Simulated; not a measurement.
The system is Cr (Chromium), space group Im-3m.

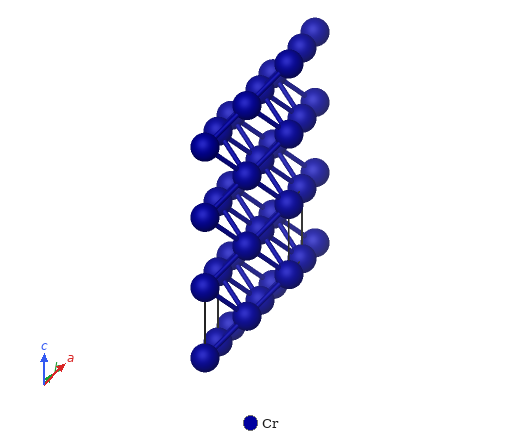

The structure (chromium blue). 1×2×3 cells are drawn. Some periodic images of atoms are drawn too.

```yaml
crystal:
  lattice:
    - [-2.88390, 2.88390, 2.88390]
    - [0.00000, 0.00000, 2.88390]
    - [0.00000, 2.88390, 0.00000]
  atoms:
    - { symbol: Cr, position: [0.00000, 0.00000, 0.00000] }
    - { symbol: Cr, position: [0.50000, 0.00000, 0.00000] }
```

Method: PBE; plane-wave spin-polarised DFT, collinear, default PAW files, exchange couplings from one run's states. Run with cutoff 420 eV, 8×16×16 k-mesh, Fermi-Dirac occupations, smearing width 0.05 eV, search for lower states off, 9×18×18 mesh for the sums, bands up to c28, starting moments 1.1 -1.1 μB. Functional: PBE. Couplings at constrained moments. The cell is a database entry; whether it is the phase that this substance takes at low temperature was not checked, so the results belong to this structure alone. The program's own search for lower states was off in the run that this rests on.

Adiabatic magnons with no anisotropy gap and no damping.

Give the magnon branches at this level of theory.

Without anisotropy a common turn of all spins costs nothing, so the lowest branch starts at zero at Γ. It rises linearly in q, as in an antiferromagnet. The highest branch reaches 691 meV on this path, between Γ and R. No branch goes negative on this path.

The magnon branches at the labelled points (meV):

```csv
point,branch 1,branch 2
Γ,0.0,0.0
X,682.0,682.0
M,588.8,588.8
Γ,0.0,0.0
R,679.6,679.6
X,682.0,682.0
R,679.6,679.6
```

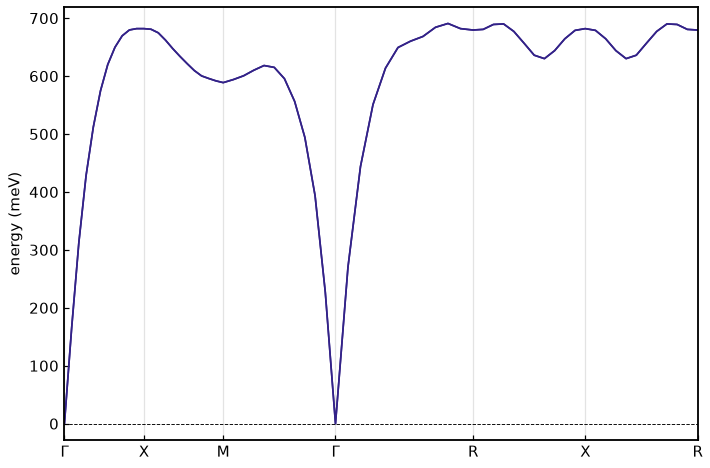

Magnon branches along the path.

The run (SCF, exchange couplings and bands, from a saved state, PBE, spin-polarised, Cr, 2 atoms, k-mesh 8×16×16, cutoff 420 eV) took 5.8 min on 2 threads of Arm Neoverse V2, shared host. The earlier runs whose files it reads are not counted.

[Logs and program files are shortened in this print: banners, set-up blocks, solver, clock and traceback lines can be left out without a mark of their own.]

[Logs are printed without paths, hosts, clocks, repeated set-up lines and the standing remarks that a program may print on its own settings, such as how far it seeks lower states.]

[Hosts, paths, dates, database ids (printed as entryN), source tags and the programs' standing remarks are cut or masked in the printed files.]

[Where a cell is said to come from a database of computed structures, the database is the Materials Project.]
